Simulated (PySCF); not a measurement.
# BeHg: the SCF solver's settings

The same problem is solved with other solver options, one edit a run.

Program: PySCF 2.14.0. Level of theory: method and basis as typed in the scripts. These are calculated values, not measurements.

5 further runs of the same task are left out: 1 for a known fault of the program, 4 that didn't finish.

### 1 Starting geometry

BeHg: 2 atoms, charge 0, spin multiplicity 1.

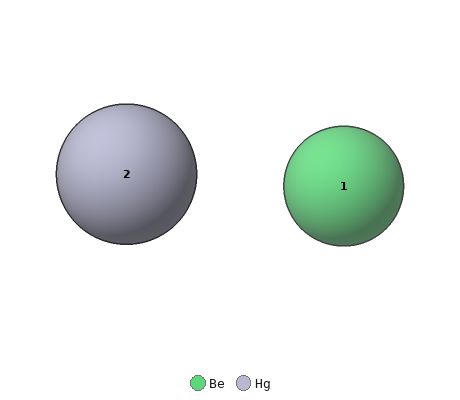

The starting geometry (beryllium green, mercury light grey); atoms are numbered from 1 in the order of the file.

### 2 The run that the others are compared with

Input file input.py:

```python
from pyscf import gto, dft, tdscf

mol = gto.M(
    atom='Be 0 0 0; Hg 0 0 2.335',
    basis='def2-svpd',
    ecp={'Hg': 'def2-svpd'},
    charge=0,
    spin=0,
    symmetry=True,
    verbose=4,
)
mf = dft.RKS(mol, xc='bhandhlyp')
mf.kernel()
td = tdscf.TDA(mf)
td.nstates = 8
td.kernel()
td.analyze(verbose=3)
mf.dip_moment()
print('orbital energies (hartree):', mf.mo_energy[..., max(0, mol.nelec[1]-3):mol.nelec[0]+3].round(4))
```

Launch:

```
OMP_NUM_THREADS=1 python input.py
```

The log of this run is left out.

In short: E(SCF) = -168.015816 Eh, 10 cycles, μ = 0.90 D, excitations 2.56, 2.56, 4.30, 5.31, 5.31 eV.

The bond length is a typed value, not an optimised one.

### 3 Point-group symmetry off

Variant 1 changes point-group symmetry: on → off.

Changes to input.py since step 2:

```diff
@@ -8,3 +8,2 @@
     spin=0,
-    symmetry=True,
     verbose=4,
```

Launch:

```
OMP_NUM_THREADS=1 python input.py
```

Log, shortened:

```text
[lines on the frontier levels of each cycle are left out]
PySCF version 2.14.0

[INPUT] verbose = 4
[INPUT] num. atoms = 2
[INPUT] num. electrons = 24
[INPUT] charge = 0
[INPUT] spin (= nelec alpha-beta = 2S) = 0
[INPUT] symmetry False subgroup None
[INPUT] Mole.unit = angstrom
[INPUT] Symbol           X                Y                Z      unit          X                Y                Z       unit  Magmom
[INPUT]  1 Be     0.000000000000   0.000000000000   0.000000000000 AA    0.000000000000   0.000000000000   0.000000000000 Bohr   0.0
[INPUT]  2 Hg     0.000000000000   0.000000000000   2.335000000000 AA    0.000000000000   0.000000000000   4.412510500859 Bohr   0.0

nuclear repulsion = 18.1302684683512
number of shells = 19
number of NR pGTOs = 82
number of NR cGTOs = 47
basis = def2-svpd
ecp = {'Hg': 'def2-svpd'}

******** <class 'pyscf.dft.rks.RKS'> ********
method = RKS
initial guess = minao
damping factor = 0
level_shift factor = 0
DIIS = <class 'pyscf.scf.diis.CDIIS'>
diis_start_cycle = 1
diis_space = 8
diis_damp = 0
SCF conv_tol = 1e-09
SCF conv_tol_grad = None
SCF max_cycles = 50
direct_scf = True
direct_scf_tol = 1e-13
XC library pyscf.dft.libxc version 7.0.0
    S. Lehtola, C. Steigemann, M. J.T. Oliveira, and M. A.L. Marques.,  SoftwareX 7, 1–5 (2018)
XC functionals = bhandhlyp
    A. D. Becke.,  J. Chem. Phys. 98, 1372 (1993)
    Defined through Gaussian implementation.
radial grids:
    Treutler-Ahlrichs [JCP 102, 346 (1995); DOI:10.1063/1.469408] (M4) radial grids

becke partition: Becke, JCP 88, 2547 (1988); DOI:10.1063/1.454033
pruning grids: <function nwchem_prune>
grids dens level: 3
symmetrized grids: False
atomic radii adjust function: <function treutler_atomic_radii_adjust>
small_rho_cutoff = 0
Set gradient conv threshold to 3.16228e-05
Initial guess from minao.
tot grids = 37472
init E= -156.271359847521
cycle= 1 E= -167.229395404092  delta_E=  -11  |g|= 1.66  |ddm|=   16
cycle= 2 E= -159.603825635203  delta_E= 7.63  |g|= 5.15  |ddm|= 7.01
cycle= 3 E= -167.957765989046  delta_E= -8.35  |g|= 0.306  |ddm|= 4.77
cycle= 4 E= -167.985795990341  delta_E= -0.028  |g|= 0.345  |ddm|= 1.19
cycle= 5 E= -168.013866587504  delta_E= -0.0281  |g|= 0.0604  |ddm|= 0.383
cycle= 6 E= -168.015764501617  delta_E= -0.0019  |g|= 0.0102  |ddm|= 0.197
cycle= 7 E= -168.015815756332  delta_E= -5.13e-05  |g|= 0.000904  |ddm|= 0.0494
cycle= 8 E= -168.01581624109  delta_E= -4.85e-07  |g|= 0.000467  |ddm|= 0.00593
cycle= 9 E= -168.015816319261  delta_E= -7.82e-08  |g|= 2.23e-05  |ddm|= 0.00124
cycle= 10 E= -168.015816319545  delta_E= -2.85e-10  |g|= 3.35e-06  |ddm|= 7.58e-05
Extra cycle  E= -168.01581631955  delta_E= -4.63e-12  |g|= 1.86e-06  |ddm|= 8.49e-06
converged SCF energy = -168.01581631955

******** <class 'pyscf.tdscf.rks.TDA'> for <class 'pyscf.dft.rks.RKS'> ********
nstates = 8 singlet
deg_eia_thresh = 1.000e-03
wfnsym = None
conv_tol = 1e-05
eigh lindep = 1e-12
eigh level_shift = 0
eigh max_cycle = 100

Excitation energies (eV)
[2.56170539 2.56170539 4.30133664 5.30715915 5.30715915 5.75179155
 5.98069112 5.98069112]

** Singlet excitation energies and oscillator strengths **
Excited State   1:      2.56171 eV    483.99 nm  f=0.0195
Excited State   2:      2.56171 eV    483.99 nm  f=0.0195
Excited State   3:      4.30134 eV    288.25 nm  f=1.4641
Excited State   4:      5.30716 eV    233.62 nm  f=0.2769
Excited State   5:      5.30716 eV    233.62 nm  f=0.2769
Excited State   6:      5.75179 eV    215.56 nm  f=0.0028
Excited State   7:      5.98069 eV    207.31 nm  f=0.0147
Excited State   8:      5.98069 eV    207.31 nm  f=0.0147
Dipole moment(X, Y, Z, Debye): -0.00000, -0.00000,  0.89847
orbital energies (hartree): [-0.525  -0.3763 -0.2148 -0.0424 -0.0424 -0.0272]
```

Run time: 9 s. Hardware: 1 thread of Arm Neoverse V1, shared host.

Result: E(SCF) = -168.015816 Eh (no change), 10 cycles, μ = 0.90 D, excitations 2.56, 2.56, 4.30, 5.31, 5.31 eV.

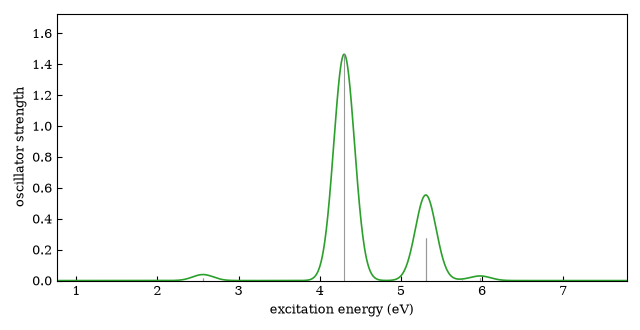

The absorption lines that the run found. Lines are broadened to a width of 0.30 eV (Gaussian).

### 4 Damping 0.95

Variant 2 changes damping: none → 0.95.

Changes to input.py since step 2:

```diff
@@ -12,2 +12,4 @@
 mf = dft.RKS(mol, xc='bhandhlyp')
+mf.damp = 0.95
+mf.diis_start_cycle = 8
 mf.kernel()
```

Launch:

```
OMP_NUM_THREADS=1 python input.py
```

Log:

```text
[... 7 set-up lines left out, the same as in an earlier log ...]
[INPUT] symmetry True subgroup None
[... 6 set-up lines left out, the same as in an earlier log ...]
point group symmetry = Coov
symmetry origin: [0.         0.         4.20239095]
symmetry axis x: [1. 0. 0.]
symmetry axis y: [0. 1. 0.]
symmetry axis z: [0. 0. 1.]
num. orbitals of irrep A1 = 19
num. orbitals of irrep E1x = 10
num. orbitals of irrep E1y = 10
num. orbitals of irrep E2x = 3
num. orbitals of irrep E2y = 3
num. orbitals of irrep E3x = 1
num. orbitals of irrep E3y = 1
[... 6 set-up lines left out, the same as in an earlier log ...]
******** <class 'pyscf.dft.rks_symm.SymAdaptedRKS'> ********
method = SymAdaptedRKS
[... 1 set-up line left out, the same as in an earlier log ...]
damping factor = 0.95
[... 2 set-up lines left out, the same as in an earlier log ...]
diis_start_cycle = 8
[... 18 set-up lines left out, the same as in an earlier log ...]
symmetrized grids: True
[... 2 set-up lines left out, the same as in an earlier log ...]
Freeze 0 electrons in irreps []
    24 free electrons in irreps A1 E1x E1y E2x E2y E3x E3y
[... 3 set-up lines left out, the same as in an earlier log ...]
init E= -156.271359847521
HOMO (A1) = -0.617303221159767  LUMO (E1y) = -0.484656246211681  gap/eV = 3.60951
cycle= 1 E= -167.229395180143  delta_E=  -11  |g|= 1.66  |ddm|=   16
HOMO (A1) = -0.588913064155811  LUMO (E1y) = -0.448651588856085  gap/eV = 3.81671
cycle= 2 E= -167.329886548699  delta_E= -0.1  |g|= 1.55  |ddm|= 0.349
HOMO (A1) = -0.562919922847307  LUMO (E1y) = -0.416072306880514  gap/eV = 3.99593
cycle= 3 E= -167.419464793643  delta_E= -0.0896  |g|= 1.45  |ddm|= 0.325
HOMO (A1) = -0.539079039263845  LUMO (E1y) = -0.38664014123327  gap/eV = 4.14807
cycle= 4 E= -167.499075938341  delta_E= -0.0796  |g|= 1.35  |ddm|= 0.303
HOMO (A1) = -0.517173797333615  LUMO (E1y) = -0.360084591345872  gap/eV = 4.27462
cycle= 5 E= -167.569580938315  delta_E= -0.0705  |g|= 1.26  |ddm|= 0.281
HOMO (A1) = -0.497011984303966  LUMO (E1y) = -0.336141008766405  gap/eV = 4.37752
cycle= 6 E= -167.631774933881  delta_E= -0.0622  |g|= 1.17  |ddm|= 0.261
HOMO (A1) = -0.478422802311726  LUMO (E1y) = -0.31455060470184  gap/eV = 4.45919
cycle= 7 E= -167.686403247012  delta_E= -0.0546  |g|= 1.09  |ddm|= 0.241
HOMO (A1) = -0.148719413062993  LUMO (E1y) = -0.0324558885538946  gap/eV = 3.16369
cycle= 8 E= -167.368513308255  delta_E= 0.318  |g|= 1.72  |ddm|= 3.98
HOMO (A1) = -0.240818751177878  LUMO (E1y) = -0.148758405207771  gap/eV = 2.50509
cycle= 9 E= -167.346050188341  delta_E= 0.0225  |g|= 1.49  |ddm|= 4.21
HOMO (A1) = -0.198363402773103  LUMO (E1y) = -0.0513488518718757  gap/eV = 4.00047
cycle= 10 E= -168.000654661035  delta_E= -0.655  |g|= 0.235  |ddm|= 2.92
HOMO (A1) = -0.20074225866307  LUMO (E1y) = -0.0346228763450016  gap/eV = 4.52034
cycle= 11 E= -168.01145328151  delta_E= -0.0108  |g|= 0.152  |ddm|= 0.467
HOMO (A1) = -0.213919448120772  LUMO (E1y) = -0.0422866432776585  gap/eV = 4.67037
cycle= 12 E= -168.015682463123  delta_E= -0.00423  |g|= 0.0182  |ddm|= 0.183
HOMO (A1) = -0.215175705792269  LUMO (E1y) = -0.0426157479833349  gap/eV = 4.69560
cycle= 13 E= -168.015814316948  delta_E= -0.000132  |g|= 0.0015  |ddm|= 0.0558
HOMO (A1) = -0.214738759250741  LUMO (E1y) = -0.0423552048894253  gap/eV = 4.69080
cycle= 14 E= -168.015816295022  delta_E= -1.98e-06  |g|= 0.000196  |ddm|= 0.0142
HOMO (A1) = -0.214760559675757  LUMO (E1y) = -0.042360681990667  gap/eV = 4.69124
cycle= 15 E= -168.015816317819  delta_E= -2.28e-08  |g|= 4.9e-05  |ddm|= 0.00103
HOMO (A1) = -0.214764379561481  LUMO (E1y) = -0.0423588384510727  gap/eV = 4.69139
cycle= 16 E= -168.015816319511  delta_E= -1.69e-09  |g|= 1.19e-05  |ddm|= 0.000203
HOMO (A1) = -0.214764530581522  LUMO (E1y) = -0.0423591897543731  gap/eV = 4.69139
cycle= 17 E= -168.01581631955  delta_E= -3.85e-11  |g|= 2.08e-06  |ddm|= 2.31e-05
HOMO (A1) = -0.214764659612382  LUMO (E1y) = -0.0423592726922273  gap/eV = 4.69139
Extra cycle  E= -168.01581631955  delta_E= -3.69e-13  |g|= 1.91e-06  |ddm|= 6.93e-06
converged SCF energy = -168.01581631955

******** <class 'pyscf.tdscf.rks.TDA'> for <class 'pyscf.dft.rks_symm.SymAdaptedRKS'> ********
nstates = 8 singlet
deg_eia_thresh = 1.000e-03
wfnsym = None
conv_tol = 1e-05
eigh lindep = 1e-12
eigh level_shift = 0
eigh max_cycle = 100

Excitation energies (eV)
[2.56170896 2.56170896 4.30133916 5.30716252 5.30716252 5.75179218
 5.98069093 5.98069093]

** Singlet excitation energies and oscillator strengths **
Excited State   1:  E1x      2.56171 eV    483.99 nm  f=0.0195
Excited State   2:  E1y      2.56171 eV    483.99 nm  f=0.0195
Excited State   3:   A1      4.30134 eV    288.25 nm  f=1.4641
Excited State   4:  E1x      5.30716 eV    233.62 nm  f=0.2769
Excited State   5:  E1y      5.30716 eV    233.62 nm  f=0.2769
Excited State   6:   A1      5.75179 eV    215.56 nm  f=0.0028
Excited State   7:  E1x      5.98069 eV    207.31 nm  f=0.0147
Excited State   8:  E1y      5.98069 eV    207.31 nm  f=0.0147
Dipole moment(X, Y, Z, Debye):  0.00000,  0.00000,  0.89848
orbital energies (hartree): [-0.525  -0.3763 -0.2148 -0.0424 -0.0424 -0.0272]
```

Run time: 9.5 s. Hardware: 1 thread of Arm Neoverse V1, shared host.

This run: E(SCF) = -168.015816 Eh (no change), 17 cycles, μ = 0.90 D, excitations 2.56, 2.56, 4.30, 5.31, 5.31 eV.

The script also starts DIIS later, which adds to the count of cycles.

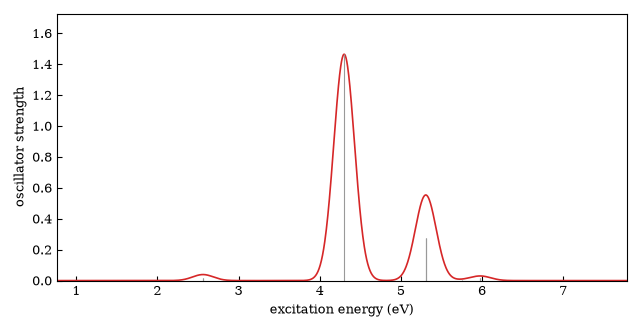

Spectrum from the printed roots. Lines are broadened to a width of 0.30 eV (Gaussian).

### 5 Comparison

```tsv
run	E(SCF) (hartree)	from base (eV)	cycles	gap (eV)	SCF dipole (D)	after the SCF
base	-168.015816	0	10	4.69	0.90	lowest root found 2.56 eV
point-group symmetry off	-168.015816	0.0000	10	4.69	0.90	lowest root found 2.56 eV
damping 0.95	-168.015816	0.0000	17	4.69	0.90	lowest root found 2.56 eV
```

Wall time on 1 thread of Arm Neoverse V1, shared host, start-up included: base 9 s; point-group symmetry off 9 s; damping 0.95 9.5 s.

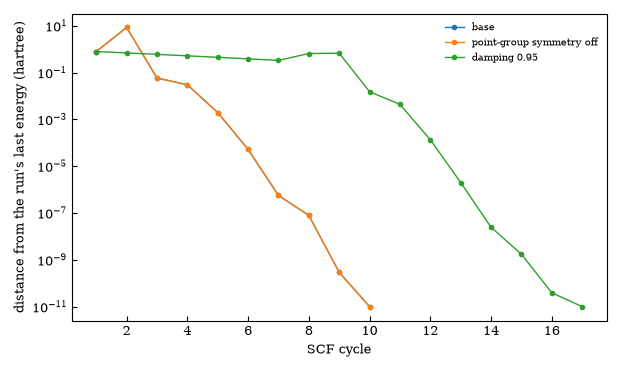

How each run approaches its own final energy.

The SCF energy stays the same, to the digits that matter, with point-group symmetry off or damping 0.95. The base needs 10 cycles and the run with damping 0.95 needs 17.
